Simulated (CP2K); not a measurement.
# C3H6O (acetone) at GFN2-xTB

What is the energy difference between two shapes of C3H6O (acetone) at GFN2-xTB? 

Program for the calculation: CP2K 2026.2.

**What was measured.**

NIST CCCBDB quotes, for the gas: dipole moment 2.88 D.

The runs below try to reproduce these values; the comparison stands at the end.

## 1. Starting point

C3H6O has 10 atoms, charge 0, and is taken as a singlet. As SMILES, `CC(C)=O`. The coordinates come from a PBE0-D4/def2-TZVP relaxation.

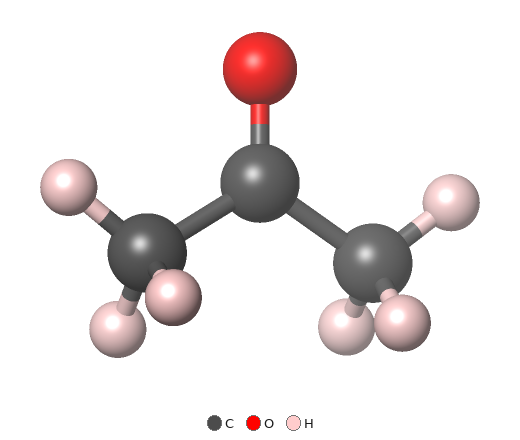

The structure, seen from a chosen angle (carbon dark grey, oxygen red, hydrogen pink).

## 2. Energy and gradient at GFN2-xTB

The input, molecule.xyz:

```xyz
10

C     -0.763500     0.843700    -0.605500
C      0.498000     0.046700    -0.400600
C      0.525100    -0.866200     0.797100
O      1.435000     0.134800    -1.154100
H     -1.637300     0.186500    -0.611300
H     -0.898500     1.540800     0.227000
H     -0.707800     1.399400    -1.539600
H     -0.233900    -1.646100     0.683600
H      1.506700    -1.325600     0.895800
H      0.276100    -0.314000     1.707400
```

The input, qs.inp:

```
&FORCE_EVAL
  METHOD QUICKSTEP
  &DFT
    &QS
      METHOD XTB
      EPS_DEFAULT 1.0E-10
      &XTB
        GFN_TYPE TBLITE
        &TBLITE
          METHOD GFN2
        &END TBLITE
        CHECK_ATOMIC_CHARGES F
      &END XTB
    &END QS
    &POISSON
      PERIODIC NONE
      POISSON_SOLVER ANALYTIC
    &END POISSON
    # self-consistent field
    &SCF
      SCF_GUESS ATOMIC
      EPS_SCF 1.0E-07
      MAX_SCF 150
      ADDED_MOS 2
      &DIAGONALIZATION
        ALGORITHM STANDARD
      &END DIAGONALIZATION
      &MIXING
        METHOD DIRECT_P_MIXING
        ALPHA 0.4
      &END MIXING
      &SMEAR ON
        METHOD FERMI_DIRAC
        ELECTRONIC_TEMPERATURE [K] 300
      &END SMEAR
    &END SCF
    &PRINT
      &MOMENTS
        PERIODIC F
        REFERENCE COM
        MAX_MOMENT 1
      &END MOMENTS
      &MO ON
        ENERGIES T
        OCCUPATION_NUMBERS T
        NDIGITS 6
        &EACH
          QS_SCF 0
        &END EACH
        ADD_LAST NUMERIC
      &END MO
      &HIRSHFELD OFF
      &END HIRSHFELD
    &END PRINT
  &END DFT
  # structure
  &SUBSYS
    # vacuum box
    &CELL
      ABC 15.1 15.2 15.2
      PERIODIC NONE
    &END CELL
    &TOPOLOGY
      COORD_FILE_NAME molecule.xyz
      COORD_FILE_FORMAT XYZ
      &CENTER_COORDINATES
      &END CENTER_COORDINATES
    &END TOPOLOGY
  &END SUBSYS
  # extra output
  &PRINT
    &FORCES ON
    &END FORCES
  &END PRINT
&END FORCE_EVAL

&GLOBAL
  PROJECT qs
  RUN_TYPE ENERGY_FORCE
  PRINT_LEVEL MEDIUM
&END GLOBAL
```

Launch:

```bash
$ OMP_NUM_THREADS=1 cp2k.psmp -i qs.inp -o qs.out
```

The program printed, shortened:

```text
CP2K| version string:                                       CP2K version 2026.2
[...]
 GLOBAL| Method name                                                        CP2K
[...]
 GLOBAL| Run type                                                   ENERGY_FORCE
[...]
                             - Atoms:                                         10
[...]
                             - Spherical basis functions:                     22
[...]
 Number of electrons:                                                         24
[...]
  *** SCF run converged in    13 steps ***
[...]
  Fermi energy:                                                -0.28120884838387
[...]
 TB_DIPOLE| Moment [Debye]         -2.20952265      -0.20734088       1.77713789
 TB_DIPOLE| Derivative [a.u.]       0.00000000       0.00000000       0.00000000
[...]
 ENERGY| Total FORCE_EVAL ( QS ) energy [hartree]            -13.533855482204881
 FORCES| Atomic forces [hartree/bohr]
 FORCES|   Atom     x               y               z               |f|
 FORCES|      1 -5.47736865E-03 -2.54827834E-04  4.85100958E-03   7.32112003E-03
 FORCES|      2  4.12297390E-03  3.88082308E-04 -3.30398624E-03   5.29772089E-03
 FORCES|      3 -5.91472245E-03 -7.74592910E-04  4.30336252E-03   7.35546496E-03
 FORCES|      4 -1.81577953E-04 -2.23187115E-05  1.46366773E-04   2.34290227E-04
 FORCES|      5  3.07627419E-03  1.29104499E-03 -1.10430451E-03   3.51422089E-03
 FORCES|      6  1.52290596E-03 -1.35954741E-03 -2.81276851E-03   3.47552563E-03
 FORCES|      7 -2.61921889E-04 -8.67636607E-04  1.56109480E-03   1.80510757E-03
 FORCES|      8  2.90083999E-03  1.76573659E-03 -7.41767137E-04   3.47604902E-03
 FORCES|      9 -1.63988834E-03  6.73520487E-04 -1.53671646E-05   1.77287895E-03
 FORCES|     10  1.85248526E-03 -8.39460905E-04 -2.88364012E-03   3.52870749E-03
 FORCES| Sum     4.47775497E-16  1.49619900E-17 -3.25260652E-17
 FORCES| Total atomic force                                       4.49204521E-16
[...]
```

It took 0.47 s on 1 thread of Arm Neoverse N1, shared host; peak memory 0.14 GiB.

## 3. The distorted shape, same level

The input, molecule.xyz:

```xyz
10

C     -0.755386     0.919768    -0.633438
C      0.466213     0.085368    -0.384048
C      0.466336    -0.844092     0.900730
O      1.459228     0.103644    -1.113884
H     -1.620039     0.185471    -0.639492
H     -0.886820     1.543393     0.180091
H     -0.742047     1.342155    -1.493353
H     -0.261816    -1.746228     0.724062
H      1.445334    -1.363747     0.828327
H      0.346765    -0.303837     1.712032
```

The input, gas.inp:

```
&global
   project_name gas
   run_type ENERGY_FORCE
   print_level MEDIUM
&end global

&force_eval
   method QS
   &dft
      &qs
         method XTB
         eps_default 1.0E-10
         &xtb
            gfn_type TBLITE
            &tblite
               method GFN2
            &end tblite
            check_atomic_charges F
         &end xtb
      &end qs
      &poisson
         periodic NONE
         poisson_solver ANALYTIC
      &end poisson
      &scf
         scf_guess ATOMIC
         eps_scf 1.0E-07
         max_scf 150
         added_mos 2
         &diagonalization
            algorithm STANDARD
         &end diagonalization
         &mixing
            method DIRECT_P_MIXING
            alpha 0.4
         &end mixing
         &smear ON
            method FERMI_DIRAC
            electronic_temperature [K] 300
         &end smear
      &end scf
      &print
         &moments
            periodic F
            reference COM
            max_moment 1
         &end moments
         &mo ON
            energies T
            occupation_numbers T
            ndigits 6
            &each
               qs_scf 0
            &end each
            add_last NUMERIC
         &end mo
         &hirshfeld OFF
         &end hirshfeld
      &end print
   &end dft
   &subsys
      &cell
         abc 15.1 15.3 15.2
         periodic NONE
      &end cell
      &topology
         coord_file_name molecule.xyz
         coord_file_format XYZ
         &center_coordinates
         &end center_coordinates
      &end topology
   &end subsys
   &print
      &forces ON
      &end forces
   &end print
&end force_eval
```

Launch:

```bash
$ OMP_NUM_THREADS=1 cp2k.psmp gas.inp > gas.out
```

The program printed, shortened:

```text
CP2K| version string:                                       CP2K version 2026.2
[...]
 GLOBAL| Method name                                                        CP2K
[...]
 GLOBAL| Run type                                                   ENERGY_FORCE
[...]
                             - Atoms:                                         10
[...]
                             - Spherical basis functions:                     22
[...]
 Number of electrons:                                                         24
[...]
  *** SCF run converged in    15 steps ***
[...]
  Fermi energy:                                                -0.29103481460481
[...]
 TB_DIPOLE| Moment [Debye]         -2.41395346       0.12042222       1.66711574
 TB_DIPOLE| Derivative [a.u.]       0.00000000       0.00000000       0.00000000
[...]
 ENERGY| Total FORCE_EVAL ( QS ) energy [hartree]            -13.498207250431875
 FORCES| Atomic forces [hartree/bohr]
 FORCES|   Atom     x               y               z               |f|
 FORCES|      1 -1.64554394E-02 -1.02173797E-01  7.84475558E-02   1.29862563E-01
 FORCES|      2  3.84461910E-02 -1.79676218E-02 -3.22025583E-03   4.25595475E-02
 FORCES|      3  9.20352566E-03 -6.91093362E-02 -1.17729373E-01   1.36824744E-01
 FORCES|      4 -3.61689176E-02 -2.41829826E-05  2.41267251E-02   4.34774660E-02
 FORCES|      5  1.26300317E-02  1.36883569E-02  3.19069144E-03   1.88962781E-02
 FORCES|      6 -6.92632478E-03  2.71818801E-02  2.85403144E-02   4.00172229E-02
 FORCES|      7  6.54410098E-03  5.93005074E-02 -1.05971621E-01   1.21611512E-01
 FORCES|      8  1.49524939E-02  3.88623250E-02  1.08910013E-02   4.30403449E-02
 FORCES|      9 -6.76461944E-03  1.03541138E-02  9.74237128E-03   1.57442544E-02
 FORCES|     10 -1.54610420E-02  3.98877548E-02  7.19825899E-02   8.37351184E-02
 FORCES| Sum     2.01227923E-16 -3.46944695E-17  1.38777878E-17
 FORCES| Total atomic force                                       2.04667966E-16
[...]
```

Run time: 0.48 s. Hardware: 1 thread of Arm Neoverse N1, shared host; peak memory 0.14 GiB.

## 4. Outcome

At GFN2-xTB:

| quantity | value |
| --- | --- |
| first shape: total energy | -13.53386 Eh |
| first shape: dipole moment (from atomic charges alone) | 2.84 D |
| first shape: HOMO energy | -10.85 eV |
| first shape: LUMO energy | -6.76 eV |
| first shape: HOMO–LUMO gap | 4.09 eV |
| first shape: largest force on an atom | 0.378 eV/Å |
| distorted shape: total energy | -13.49821 Eh |
| distorted shape: dipole moment (from atomic charges alone) | 2.94 D |
| distorted shape: HOMO energy | -10.88 eV |
| distorted shape: LUMO energy | -7.02 eV |
| distorted shape: HOMO–LUMO gap | 3.85 eV |
| distorted shape: largest force on an atom | 7.036 eV/Å |
| energy change with the atoms displaced | 0.970 eV |

With the atoms displaced the energy rises by 0.97 eV (93.6 kJ/mol). The first shape isn't relaxed at this level, so the change isn't measured from a minimum. The largest force (first shape) is 0.38 eV/Å: the shape isn't a stationary point for this species at this level. The measured dipole moment is 2.88 D (NIST CCCBDB); the computed value is 0.04 D (1.3 %) too low.
